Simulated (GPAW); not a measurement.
## Cost against accuracy in the optics of SrVO3

Aim: to see which settings the spectrum of SrVO3 depends on, and what each costs.

Program: GPAW 26.7.0. Level of theory: DFT, RPBE, plane-wave PAW (GPAW data sets), scalar-relativistic, RPA, optical limit. Results are calculated unless marked as measured.

**1. The structure**

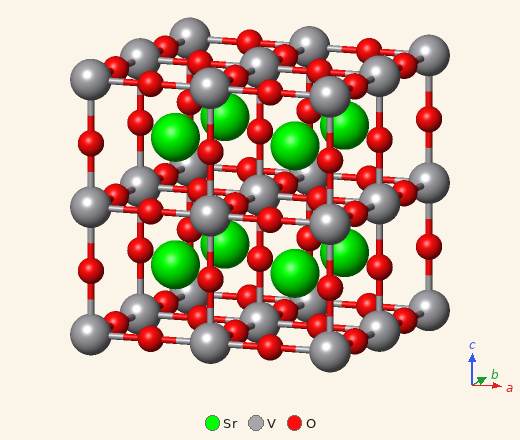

The starting structure, seen slightly off an axis (strontium green, vanadium grey, oxygen red). 2×2×2 cells are drawn. Some periodic images of atoms are drawn too.

**2. Ground state**

First the ground state: is it a metal or has it a gap?

This step: DFT, RPBE, plane-wave PAW (GPAW data sets), scalar-relativistic, ground state (GPAW 26.7.0).

gs.py

```python
from ase import Atoms
from ase.dft.bandgap import bandgap
from gpaw import GPAW, PW, FermiDirac

atoms = Atoms(['Sr', 'V', 'O', 'O', 'O'],
              cell=[[3.84090000, 0.00000000, 0.00000000],
                    [0.00000000, 3.84090000, 0.00000000],
                    [0.00000000, 0.00000000, 3.84090000]],
              scaled_positions=[[0.50000000, 0.50000000, 0.50000000],
                                [0.00000000, 0.00000000, 0.00000000],
                                [0.00000000, 0.00000000, 0.50000000],
                                [0.00000000, 0.50000000, 0.00000000],
                                [0.50000000, 0.00000000, 0.00000000]],
              pbc=[True, True, True])
atoms.set_initial_magnetic_moments([0.0, 2.0, 0.0, 0.0, 0.0])
atoms.calc = GPAW(mode=PW(450), xc='RPBE', kpts={'size': (6, 6, 6), 'gamma': True},
                  occupations=FermiDirac(0.05), maxiter=150, txt='gs.txt')
print('energy (eV)', atoms.get_potential_energy())
print('Fermi level (eV)', atoms.calc.get_fermi_level())
print('valence electrons', atoms.calc.get_number_of_electrons())
print('gap (eV)', bandgap(atoms.calc, output=None)[0])
print('direct gap (eV)', bandgap(atoms.calc, direct=True, output=None)[0])
print('moments', atoms.get_magnetic_moments().round(3).tolist())
atoms.calc.write('gs.gpw')
```

Launch:

```console
OMP_NUM_THREADS=1 python gs.py
```

Numbers of over 12 decimals in the logs are rounded to 6 here.

What it wrote:

```text
__  _  _
 | _ |_)|_||  |
 |__||  | ||/\| - 26.7.0

Versions:
  Python: 3.12.14
  ASE:    3.29.0
  Numpy:  2.5.5
  Scipy:  1.18.1
  Libxc:  7.0.0

Input parameters:
  mode=PW(ecut=450.000000),
  kpts=MonkhorstPack(size=(6, 6, 6), gamma=True),
  maxiter=150,
  occupations=Occupations(name='fermi-dirac', width=0.05, fixmagmom=False),
  xc=XC(name='RPBE')

Diagonalizing LCAO Hamiltonian
Converting LCAO to pw mode
[...]
|         16 |         5.627 |     1.000 |         5.620 |     1.000 |
[...]
|         28 |        15.472 |     0.000 |        15.522 |     0.000 |
|         29 |        15.472 |     0.000 |        15.522 |     0.000 |

No gap
No difference between direct/indirect transitions

--- standard output ---
energy (eV) -34.437720
Fermi level (eV) 8.869900
valence electrons 41.0
gap (eV) 0.0
direct gap (eV) 0.0
moments [0.001, 0.467, -0.006, -0.006, -0.006]
[key lines of the parts left out:]
Converged in 13 steps
Free energy:     -34.443897
dipole moment: (-31.140749, -31.140749, -31.140749)  # |e|*Ang
```

Run time: 34 s. Hardware: 1 thread of Arm Neoverse V1, shared host; peak memory 0.17 GiB.

This step gave:

- energy: -34.44 eV
- Fermi energy: 8.870 eV
- electrons: 41
- site moments: 0.001, 0.467, -0.006, -0.006, -0.006 μB

There are states at the Fermi level within the smearing, so the occupations stay smeared and the carriers get a Drude term.

**3. Bands for the response**

At the fixed density, many empty bands are solved on the mesh of the response, since the spectrum sums over them.

This step: DFT, RPBE, plane-wave PAW (GPAW data sets), scalar-relativistic, bands at fixed density (GPAW 26.7.0).

nscf.py

```python
from ase.dft.bandgap import bandgap
from gpaw import GPAW, FermiDirac

calc = GPAW('gs.gpw').fixed_density(kpts={'size': (8, 8, 8), 'gamma': True}, nbands=46, convergence={'bands': 40},
                                    occupations=FermiDirac(0.05), txt='nscf.txt')
print('gap (eV)', bandgap(calc, output=None)[0])
print('direct gap (eV)', bandgap(calc, direct=True, output=None)[0])
calc.write('full.gpw', mode='all')
```

Launch:

```console
OMP_NUM_THREADS=1 python nscf.py
```

What it wrote:

```text
Diagonalizing LCAO Hamiltonian
Converting LCAO to pw mode
convergence criteria:
- Maximum integral of absolute [eigenst]ate change: 4e-08 eV^2 / valence electron
maximum number of iterations: 150

SCF iterations
|iter     |      energy | eigst |  dens |  magmom |
|iter:   1||             | +2.85 |       |  +0.4895|
|iter:   2||             | +1.77 |       |  +0.4895|
|iter:   3||             | +0.89 |       |  +0.4895|
[...]
|iter:  10||             | -6.10 |       |  +0.4895|
|iter:  11||             | -6.94 |       |  +0.4895|
|iter:  12||             | -7.62c|       |  +0.4895|
SCF steps: 12
  __  _  _
 | _ |_)|_||  |
 |__||  | ||/\| - 26.7.0

Versions:
  Python: 3.12.14
  ASE:    3.29.0
  Numpy:  2.5.5
  Scipy:  1.18.1
  Libxc:  7.0.0

Input parameters:
  mode=PW(ecut=450.000000),
  convergence={'bands': 40},
  gpts=array([20, 20, 20]),
  kpts=MonkhorstPack(size=(8, 8, 8), gamma=True),
  maxiter=150,
  nbands=46,
  occupations=Occupations(name='fermi-dirac', width=0.05, fixmagmom=False),
  parallel={},
  xc=XC(name='RPBE')

--- standard output ---
gap (eV) 0.0
direct gap (eV) 0.0
```

It took 70 s on 1 thread; peak memory 0.24 GiB.

**4. Dielectric function, RPA**

Transitions between filled and empty bands, summed over the zone, give the optical response, so mesh, band count and broadening shape it.

The induced potential is part of this response.

This step: DFT, RPBE, plane-wave PAW (GPAW data sets), scalar-relativistic, RPA, optical limit (GPAW 26.7.0).

df.py

```python
from gpaw.response.df import DielectricFunction

df = DielectricFunction('full.gpw', frequencies={'type': 'nonlinear', 'domega0': 0.03, 'omega2': 8},
                        ecut=80,
                        eta=0.1,
                        nbands=40,
                        rate=0.03,
                        txt='df.txt')
for direction in ['x']:
    df.get_dielectric_function(xc='RPA', direction=direction, filename=f'df_{direction}.csv')
```

Launch:

```console
OMP_NUM_THREADS=1 python df.py
```

What it wrote:

```text
Using integrator: PointIntegrator
NonLinearFrequencyDescriptor(from 0.000 to 88.070 eV, 529 points)
Nonperiodic BCs:  [False False False]
Using integrator: PointIntegrator
NonLinearFrequencyDescriptor(from 0.000 to 88.070 eV, 529 points)
Nonperiodic BCs:  [False False False]
Using integrator: PointIntegrator

Calculating chi0 body with:
    Ground state adapter containing:
    Number of spins: 2
    Number of kpoints: 512
    Number of irreducible kpoints: 35
    Number of completely occupied states: 20
    Number of partially occupied states: 23

[...]
Integral kind: spectral function wings

Calculating drude chi0 with:
    Number of frequency points:529
    Plasma frequency decay rate: 0.03 eV

    Ground state adapter containing:
    Number of spins: 2
    Number of kpoints: 512
    Number of irreducible kpoints: 35
    Number of completely occupied states: 20
    Number of partially occupied states: 23

Symmetries of q_c:
    Direct symmetries (Uq -> q): 48
    Indirect symmetries (TUq -> q): 0
In total 48 allowed symmetries.

35 groups of equivalent kpoints. 93.1640625% reduction.

Integral kind: intraband
Plasma frequency:
[[4.69-0.j 0.  +0.j 0.  +0.j]
 [0.  +0.j 4.69-0.j 0.  +0.j]
 [0.  +0.j 0.  +0.j 4.69-0.j]]
```

Elapsed: 16 s, on 1 thread; peak memory 0.42 GiB.

Numbers from this step:

| Quantity | Value |
| --- | --- |
| centre of weight of the strongest loss peak in the window | 2.014 eV |

The Im ε, E ∥ x has structure finer than the step of the table below, so its rows give means over 1 eV, whole bins alone (the curve runs from 0.305 to 15.0 eV). Peaks (eV: height): 3.8: 7.07, 5.7: 3.13, 7.3: 4.37, 9.2: 3.76, 11.7: 2.60.

Sum at mesh points, not converged in k. Table of Im ε, E ∥ x by photon energy; means over each step:

| photon energy (eV) | Im ε, E ∥ x |
| --- | --- |
| 1 | 3.49 |
| 2 | 0.611 |
| 3 | 2.94 |
| 4 | 5.40 |
| 5 | 2.97 |
| 6 | 2.73 |
| 7 | 3.78 |
| 8 | 2.96 |
| 9 | 3.49 |
| 10 | 2.95 |
| 11 | 1.91 |
| 12 | 2.26 |
| 13 | 1.46 |
| 14 | 0.807 |

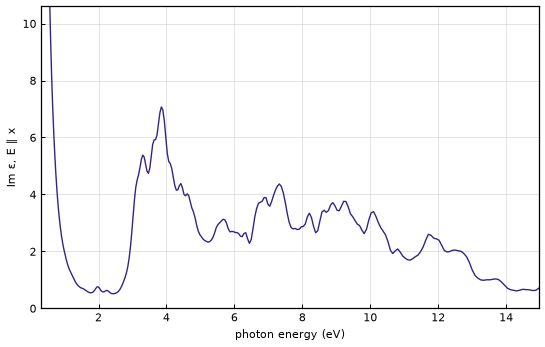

Im ε, E ∥ x against photon energy.

**5. Carrier damping, 0.4 eV**

The carriers' scattering rate is a typed number in the Drude term.

Edit df.py of step 4 so:

```diff
@@ -6,3 +6,3 @@
                         nbands=40,
-                        rate=0.03,
+                        rate=0.4,
                         txt='df.txt')
```

Launch:

```console
OMP_NUM_THREADS=1 python df.py
```

What it wrote:

```text
Using integrator: PointIntegrator
NonLinearFrequencyDescriptor(from 0.000 to 88.070 eV, 529 points)
Nonperiodic BCs:  [False False False]
Using integrator: PointIntegrator
NonLinearFrequencyDescriptor(from 0.000 to 88.070 eV, 529 points)
Nonperiodic BCs:  [False False False]
Using integrator: PointIntegrator

Calculating chi0 body with:
    Ground state adapter containing:
    Number of spins: 2
    Number of kpoints: 512
    Number of irreducible kpoints: 35
    Number of completely occupied states: 20
    Number of partially occupied states: 23

[...]
Integral kind: spectral function wings

Calculating drude chi0 with:
    Number of frequency points:529
    Plasma frequency decay rate: 0.4 eV

    Ground state adapter containing:
    Number of spins: 2
    Number of kpoints: 512
    Number of irreducible kpoints: 35
    Number of completely occupied states: 20
    Number of partially occupied states: 23

Symmetries of q_c:
    Direct symmetries (Uq -> q): 48
    Indirect symmetries (TUq -> q): 0
In total 48 allowed symmetries.

35 groups of equivalent kpoints. 93.1640625% reduction.

Integral kind: intraband
Plasma frequency:
[[4.69-0.j 0.  +0.j 0.  +0.j]
 [0.  +0.j 4.69-0.j 0.  +0.j]
 [0.  +0.j 0.  +0.j 4.69-0.j]]
```

It took 16 s on 1 thread; peak memory 0.42 GiB.

The runs together. Im ε against photon energy; read off at these points:

| photon energy (eV) | base run | carrier damping, 0.4 eV |
| --- | --- | --- |
| 1.0 | 1.97 | - |
| 2.0 | 0.742 | 2.61 |
| 3.0 | 2.97 | 3.55 |
| 3.3 | 5.37 | 5.81 |
| 3.8 | 6.81 | 7.09 |
| 4.0 | 5.74 | 5.99 |
| 5.0 | 2.56 | 2.69 |
| 6.0 | 2.68 | 2.75 |
| 7.0 | 3.64 | 3.69 |
| 7.3 | 4.34 | 4.38 |
| 8.0 | 2.87 | 2.90 |
| 9.0 | 3.50 | 3.52 |
| 9.2 | 3.72 | 3.74 |
| 10.0 | 3.26 | 3.28 |
| 11.0 | 1.79 | 1.80 |
| 12.0 | 2.41 | 2.42 |
| 13.0 | 1.35 | 1.35 |
| 14.0 | 0.754 | 0.760 |

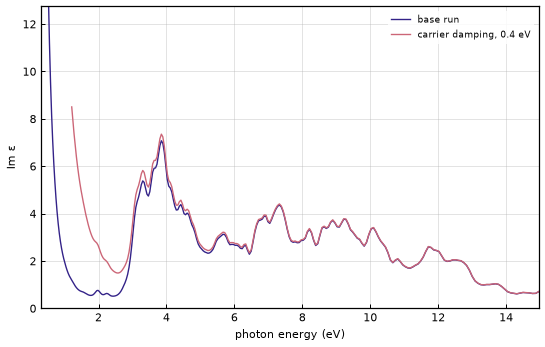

Im ε against photon energy.

**6. One more variant**

In this try the input is made faulty on purpose, to show what that does.

df.py

```python
from gpaw.response.df import DielectricFunction

df = DielectricFunction('full.gpw', frequencies={'type': 'nonlinear', 'domega0': 0.03, 'omega2': 8},
                        ecut=1,
                        eta=0.1,
                        nbands=40,
                        rate=0.03,
                        txt='df.txt')
for direction in ['x']:
    df.get_dielectric_function(xc='RPA', direction=direction, filename=f'df_{direction}.csv')
```

Launch:

```console
OMP_NUM_THREADS=1 python df.py
```

What it wrote:

```text
Using integrator: PointIntegrator
NonLinearFrequencyDescriptor(from 0.000 to 88.070 eV, 529 points)
Nonperiodic BCs:  [False False False]
Using integrator: PointIntegrator
NonLinearFrequencyDescriptor(from 0.000 to 88.070 eV, 529 points)
Nonperiodic BCs:  [False False False]
Using integrator: PointIntegrator

Calculating chi0 body with:
    Ground state adapter containing:
    Number of spins: 2
    Number of kpoints: 512
    Number of irreducible kpoints: 35
    Number of completely occupied states: 20
    Number of partially occupied states: 23

    Linear response parametrization:
    q_c: [0.0, 0.0, 0.0]
    Number of frequency points: 529
    Planewave cutoff: 1.0
    Number of bands: 40
    Number of planewaves: 1
    Broadening (eta): 0.1

Integrating chi0 body.

Symmetries of q_c:
    Direct symmetries (Uq -> q): 48
    Indirect symmetries (TUq -> q): 0
In total 48 allowed symmetries.

35 groups of equivalent kpoints. 93.1640625% reduction.

Integral kind: spectral function

Calculating chi0 optical extensions with:
    Ground state adapter containing:
    Number of spins: 2
    Number of kpoints: 512
    Number of irreducible kpoints: 35
    Number of completely occupied states: 20
    Number of partially occupied states: 23

    Linear response parametrization:
    Number of frequency points: 529
    Planewave cutoff: 1.0
    Number of bands: 40
    Number of planewaves: 1
    Broadening (eta): 0.1
Integrating chi0 head and wings.

Symmetries of q_c:
    Direct symmetries (Uq -> q): 48
    Indirect symmetries (TUq -> q): 0
In total 48 allowed symmetries.

35 groups of equivalent kpoints. 93.1640625% reduction.

Integral kind: spectral function wings

Calculating drude chi0 with:
    Number of frequency points:529
    Plasma frequency decay rate: 0.03 eV

    Ground state adapter containing:
    Number of spins: 2
    Number of kpoints: 512
    Number of irreducible kpoints: 35
    Number of completely occupied states: 20
    Number of partially occupied states: 23

Symmetries of q_c:
    Direct symmetries (Uq -> q): 48
    Indirect symmetries (TUq -> q): 0
In total 48 allowed symmetries.

35 groups of equivalent kpoints. 93.1640625% reduction.

Integral kind: intraband
Plasma frequency:
[[4.69-0.j 0.  +0.j 0.  +0.j]
 [0.  +0.j 4.69-0.j 0.  +0.j]
 [0.  +0.j 0.  +0.j 4.69-0.j]]
```

Elapsed: 14 s, on 1 thread; peak memory 0.27 GiB.

The run finished. A setting was moved off its sound value on purpose, so it serves as a test and not as the result.

The fault put into the input: a local-field cutoff so low that hardly any G vector is left.

The base run's input doesn't have this fault.

The centre of weight of the strongest loss peak goes from 2.01 to 1.99 eV, at about the same cost with the bands' step included (this step alone took 14 s, against 16 s).

The Im ε has structure finer than the step of the table below, so its rows give means over 1 eV, whole bins alone (the curve runs from 0.305 to 15.0 eV). Peaks (eV: height): sound run 3.8: 7.07, 5.7: 3.13, 7.3: 4.37, 9.2: 3.76, 11.7: 2.60; this run 3.8: 7.18, 7.3: 4.27, 9.2: 3.98, 10.0: 3.73, 11.7: 3.02.

The runs together. Table of Im ε by photon energy; means over each step:

| photon energy (eV) | sound run | this run |
| --- | --- | --- |
| 1 | 3.49 | 3.49 |
| 2 | 0.611 | 0.617 |
| 3 | 2.94 | 3.08 |
| 4 | 5.40 | 5.43 |
| 5 | 2.97 | 2.93 |
| 6 | 2.73 | 2.70 |
| 7 | 3.78 | 3.70 |
| 8 | 2.96 | 3.06 |
| 9 | 3.49 | 3.72 |
| 10 | 2.95 | 3.18 |
| 11 | 1.91 | 2.15 |
| 12 | 2.26 | 2.41 |
| 13 | 1.46 | 1.28 |
| 14 | 0.807 | 0.746 |

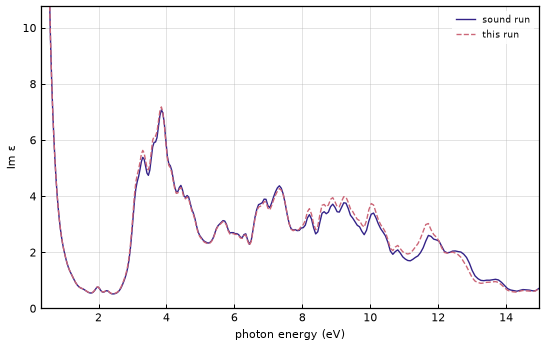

Im ε against photon energy.

**7. Coarser mesh, 6×6×6**

The spectrum is a sum over the zone, so the mesh is the first thing to converge.

This step: DFT, RPBE, plane-wave PAW (GPAW data sets), scalar-relativistic, bands at fixed density (GPAW 26.7.0).

Edit nscf.py of step 3 so:

```diff
@@ -3,3 +3,3 @@
 
-calc = GPAW('gs.gpw').fixed_density(kpts={'size': (8, 8, 8), 'gamma': True}, nbands=46, convergence={'bands': 40},
+calc = GPAW('gs.gpw').fixed_density(kpts={'size': (6, 6, 6), 'gamma': True}, nbands=46, convergence={'bands': 40},
                                     occupations=FermiDirac(0.05), txt='nscf.txt')
```

Launch:

```console
OMP_NUM_THREADS=1 python nscf.py
```

What it wrote:

```text
Diagonalizing LCAO Hamiltonian
Converting LCAO to pw mode
convergence criteria:
- Maximum integral of absolute [eigenst]ate change: 4e-08 eV^2 / valence electron
maximum number of iterations: 150

SCF iterations
|iter     |      energy | eigst |  dens |  magmom |
|iter:   1||             | +2.85 |       |  +0.4895|
|iter:   2||             | +1.76 |       |  +0.4895|
|iter:   3||             | +0.83 |       |  +0.4895|
[...]
|iter:  10||             | -6.39 |       |  +0.4895|
|iter:  11||             | -7.26 |       |  +0.4895|
|iter:  12||             | -7.79c|       |  +0.4895|
SCF steps: 12
  __  _  _
 | _ |_)|_||  |
 |__||  | ||/\| - 26.7.0

Versions:
  Python: 3.12.14
  ASE:    3.29.0
  Numpy:  2.5.5
  Scipy:  1.18.1
  Libxc:  7.0.0

Input parameters:
  mode=PW(ecut=450.000000),
  convergence={'bands': 40},
  gpts=array([20, 20, 20]),
  kpts=MonkhorstPack(size=(6, 6, 6), gamma=True),
  maxiter=150,
  nbands=46,
  occupations=Occupations(name='fermi-dirac', width=0.05, fixmagmom=False),
  parallel={},
  xc=XC(name='RPBE')

--- standard output ---
gap (eV) 0.0
direct gap (eV) 0.0
```

It took 43 s on 1 thread; peak memory 0.2 GiB.

**8. Dielectric function on the coarser mesh, 6×6×6**

A change of the response mesh tests the sum over the zone.

This step: DFT, RPBE, plane-wave PAW (GPAW data sets), scalar-relativistic, RPA, optical limit (GPAW 26.7.0).

Edit df.py of step 6 so:

```diff
@@ -3,3 +3,3 @@
 df = DielectricFunction('full.gpw', frequencies={'type': 'nonlinear', 'domega0': 0.03, 'omega2': 8},
-                        ecut=1,
+                        ecut=80,
                         eta=0.1,
```

Launch:

```console
OMP_NUM_THREADS=1 python df.py
```

What it wrote:

```text
Using integrator: PointIntegrator
NonLinearFrequencyDescriptor(from 0.000 to 88.070 eV, 529 points)
Nonperiodic BCs:  [False False False]
Using integrator: PointIntegrator
NonLinearFrequencyDescriptor(from 0.000 to 88.070 eV, 529 points)
Nonperiodic BCs:  [False False False]
Using integrator: PointIntegrator

Calculating chi0 body with:
    Ground state adapter containing:
    Number of spins: 2
    Number of kpoints: 216
    Number of irreducible kpoints: 20
    Number of completely occupied states: 20
    Number of partially occupied states: 23

[...]
Integral kind: spectral function wings

Calculating drude chi0 with:
    Number of frequency points:529
    Plasma frequency decay rate: 0.03 eV

    Ground state adapter containing:
    Number of spins: 2
    Number of kpoints: 216
    Number of irreducible kpoints: 20
    Number of completely occupied states: 20
    Number of partially occupied states: 23

Symmetries of q_c:
    Direct symmetries (Uq -> q): 48
    Indirect symmetries (TUq -> q): 0
In total 48 allowed symmetries.

20 groups of equivalent kpoints. 90.740741% reduction.

Integral kind: intraband
Plasma frequency:
[[3.5+0.j 0. +0.j 0. +0.j]
 [0. +0.j 3.5+0.j 0. +0.j]
 [0. +0.j 0. +0.j 3.5+0.j]]
```

It took 12 s on 1 thread; peak memory 0.42 GiB.

This step gave:

```
centre of weight of the strongest loss peak in the window : 1.586 eV
```

The sum runs over mesh points 0.27 Å⁻¹ apart with no interpolation, so peaks are partly noise of the mesh, and the Drude plasma energy, a sum over the Fermi surface, isn't converged.

The Im ε has structure finer than the step of the table below, so its rows give means over 1 eV, whole bins alone (the curve runs from 0.305 to 15.0 eV). Peaks (eV: height): base run 3.8: 7.07, 5.7: 3.13, 7.3: 4.37, 9.2: 3.76, 11.7: 2.60; dielectric function on the coarser mesh, 6×6×6 3.4: 6.79, 3.9: 6.85, 6.0: 3.49, 7.9: 4.92, 8.6: 4.24, 9.6: 3.46, 11.9: 2.58.

The runs together. Table of Im ε by photon energy; means over each step:

| photon energy (eV) | base run | dielectric function on the coarser mesh, 6×6×6 |
| --- | --- | --- |
| 1 | 3.49 | 2.35 |
| 2 | 0.611 | 0.552 |
| 3 | 2.94 | 2.96 |
| 4 | 5.40 | 5.46 |
| 5 | 2.97 | 3.25 |
| 6 | 2.73 | 2.75 |
| 7 | 3.78 | 3.03 |
| 8 | 2.96 | 3.51 |
| 9 | 3.49 | 3.40 |
| 10 | 2.95 | 2.93 |
| 11 | 1.91 | 1.99 |
| 12 | 2.26 | 2.20 |
| 13 | 1.46 | 1.49 |
| 14 | 0.807 | 0.805 |

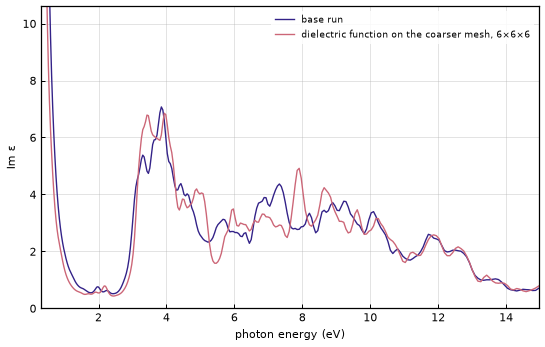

Im ε against photon energy.

The centre of weight of the strongest loss peak goes from 2.01 to 1.59 eV, in 64 % of the base run's time with the bands' step included (this step alone took 12 s, against 16 s).

**9. Results**

| Item | Value |
| --- | --- |
| centre of weight of the strongest loss peak in the window, first axis | 2.01 eV |

The centre of weight of the loss peak moves in “dielectric function on the coarser mesh, 6×6×6” (-21 %). The carriers' damping of 0.03 eV is typed, not computed; it shapes the response at the lowest energies. The magnetic state comes from one start and need not be the lowest. In this version of GPAW the matrix elements of the optical limit are incomplete, which can lower ε − 1 by up to a tenth where first-row anions or d states rule, and shift it by more in d metals. GPAW's carrier term has the form −ωp²/(ω + i·rate)², which damps like twice the rate and fails at low energy, so the curves leave the lowest energies out. In the base run the sum runs over mesh points 0.20 Å⁻¹ apart with no interpolation, so peaks are partly noise of the mesh, and the Drude plasma energy, a sum over the Fermi surface, isn't converged.

[Machine, clock and banner lines and Python warnings are left out of the logs.]

[Logs are printed without paths, hosts, clocks, repeated set-up lines and the standing remarks that a program may print on its own settings, such as how far it seeks lower states.]

[Hosts, paths, dates, database ids (printed as entryN), source tags and the programs' standing remarks are cut or masked in the printed files.]
